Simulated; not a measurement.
# Formation energy of O_i in SiO₂

An O interstitial, placed in a void with 6 neighbours (O_i) in SiO₂ (P3₂21), in a supercell of 72 atoms. The energies are PBEsol results of an electronic-structure code. Formation energies are given with chemical potentials of the pure elements. For O this is the O-rich limit, where the defect costs the least; under Si-rich conditions every energy is 4.28 eV higher. Each straight piece belongs to one charge state, whose charge is the slope; dots mark the transition levels.

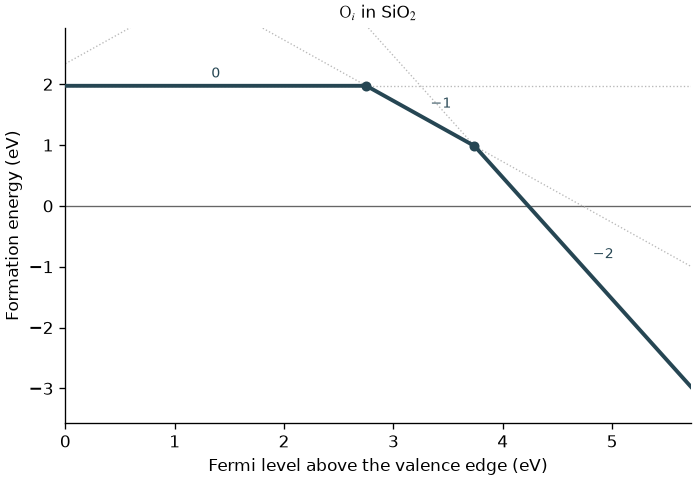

As the Fermi level rises through the gap, the lowest state goes 0 → −1 → −2. The transition levels are ε(0/−1) = 2.75 eV and ε(−1/−2) = 3.74 eV above the valence edge. The formation energy is negative above about 4.2 eV; the crystal would take up the defect until the Fermi level leaves that range.

Charge states from +1 to −2 were run. Only this site was run; in some charge states another one may be lower. The corrections for finite cell size reach 1.27 eV. The gap of 5.72 eV is that of PBEsol, which is as a rule too small; with a hybrid functional levels can move by an eV or more too.

Unless a measurement is named, the values are calculated.

Measured cost of this study's runs, whether or not they are used above:

| run | level | formula | atoms | charge | k-mesh | cutoff | hardware | runs | wall time |
| --- | --- | --- | --- | --- | --- | --- | --- | --- | --- |
| relaxation of atoms | PBEsol | Si24O49 | 73 | -2 | 1×1×1 | 420 eV | 8 threads of Arm Neoverse V2, overloaded host | 1 | 2.8 min |
| relaxation of atoms | PBEsol, spin-polarised | Si24O49 | 73 | -2 to +1 | 1×1×1 | 420 eV | 8 threads of Arm Neoverse V2, shared host | 4 | 5 to 10 min each |
| relaxation of atoms | PBEsol | Si24O49 | 73 | 0 | 1×1×1 | 420 eV | 8 threads of Arm Neoverse V2, shared host | 1 | 6.1 min |
| relaxation of atoms | PBEsol | SiO2 | 18 | 0 | 2×2×1 | 420 eV | 8 threads of Arm Neoverse V2, shared host | 1 | 4.8 s |
| SCF and bands | PBEsol | SiO2 | 9 | 0 | 7×7×5 | 420 eV | 8 threads of Arm Neoverse V2, shared host | 2 | 8.3 to 10 s each |
| SCF, from a saved state | PBEsol | Si24O49 | 73 | -2 to 0 | 2×2×2 | 420 eV | 8 threads of Arm Neoverse V2, shared host | 6 | 46 to 90 s each |
| SCF and fields at the nuclei, from a saved state | PBEsol, spin-polarised | Si24O49 | 73 | -2 to +1 | 2×2×2 | 420 eV | 8 threads of Arm Neoverse V2, shared host | 4 | 96 s to 2 min each |
| SCF | PBEsol | SiO2 | 18 | 0 | 4×4×2 | 420 eV | 8 threads of Arm Neoverse V2, shared host | 1 | 4.5 s |
| place-levels (post-processing) | PBEsol | Si24O49 | 73 | 0 | – | – | 8 threads of Arm Neoverse V2, shared host | 1 | 0.61 s |

Each time is that of one step. Some steps read the files of earlier runs, which need not all be listed here.
